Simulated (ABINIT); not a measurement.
Two runs on PbBrCl (P4/nmm).

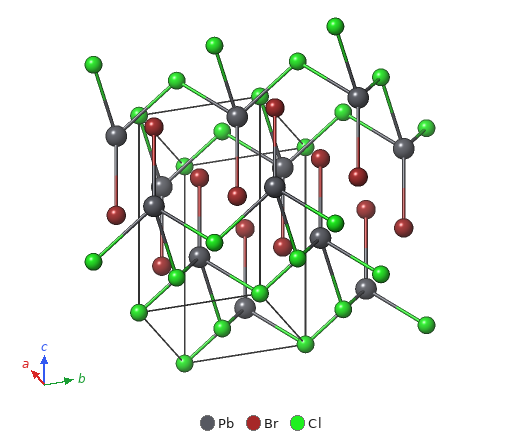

The structure (lead dark grey, bromine red, chlorine green). 2×2×1 cells are drawn. Some periodic images of atoms are drawn too.

```
Pb Br Cl
1.0
     4.70305    0.00000    0.00000
     0.00000    4.70305    0.00000
     0.00000    0.00000    7.90241
Pb Br Cl
2 2 2
Direct
  0.50000 0.00000 0.76694
  0.00000 0.50000 0.23306
  0.00000 0.50000 0.63517
  0.50000 0.00000 0.36483
  0.00000 0.00000 0.00000
  0.50000 0.50000 0.00000
```

The cell and positions are those that the Materials Project relaxed with its own functionals (PBE, PBE+U or r2SCAN), kept fixed. Spin-orbit coupling is left out unless a run names it.

The first (ABINIT, G0W0 on LDA, norm-conserving files, 2×2×1 mesh, 161 bands, screening to 106.1 eV, Godby-Needs plasmon pole) moved the gap on the mesh from 3.64 eV to 5.42 eV.

Q: What gap does the second give (ABINIT, evGW0 on LDA, norm-conserving files, 2×2×1 mesh, 161 bands, screening to 106.1 eV, Godby-Needs plasmon pole, carried to self-consistency)?

5.48 eV, that is +0.07 eV from the first. Updating the levels in G widens the gap a little.

A denser mesh or path gives a starting gap of 2.89 eV: the GW mesh misses a band edge, so its gaps are not the fundamental one.

The 2×2×1 mesh is coarse for this cell, which bears on the long-range parts of exchange and screening.

Measured cost of this study's runs, whether or not they are used above (ABINIT, LDA, PbBrCl, 6 atoms, cutoff 34 Ha), on shared hosts:

| run | k-mesh | bands | screening cutoff | frequencies | hardware | runs | wall time |
| --- | --- | --- | --- | --- | --- | --- | --- |
| SCF | 4×4×4 | – | – | – | 4 MPI ranks of Arm Neoverse V1 | 1 | 2.6 min |
| states at fixed density | 2×2×1 | 177 | – | – | 3 MPI ranks of Arm Neoverse V1 | 1 | 96 s |
| screening | 2×2×1 | 161 | 3.9 Ha | plasmon pole | 4 MPI ranks of Arm Neoverse V1 | 1 | 57 s |
| G0W0 self-energy | 2×2×1 | 161 | 3.9 Ha | plasmon pole | 4 MPI ranks of Arm Neoverse V1 | 1 | 22 s |
| evGW0 self-energy, one cycle | 2×2×1 | 161 | 3.9 Ha | plasmon pole | 4 MPI ranks of Arm Neoverse V1 | 4 | 81 to 82 s each |

Each time is that of one step. Some steps read the files of earlier runs, which need not all be listed here.

[Paths, hosts, dates, memory and timing lines, banners, echoed tables and standing remarks are left out of the program output.]

[Logs are printed without paths, hosts, clocks, repeated set-up lines and the standing remarks that a program may print on its own settings, such as how far it seeks lower states.]

[Runs of the session that timed out or met a known fault of the program may be left out.]

[Hosts, paths, dates, database ids (printed as entryN), source tags and the programs' standing remarks are cut or masked in the printed files.]

[G0W0 gaps are taken among the corrected bands and points alone; a level outside them can change the order at an edge.]

[Where the unnamed code stands beside ABINIT at settings called matched, ABINIT's density can come from a denser mesh and the files from another edition; pairs whose starting gaps differed by over 0.03 eV were left out, so agreement reads better than it is.]
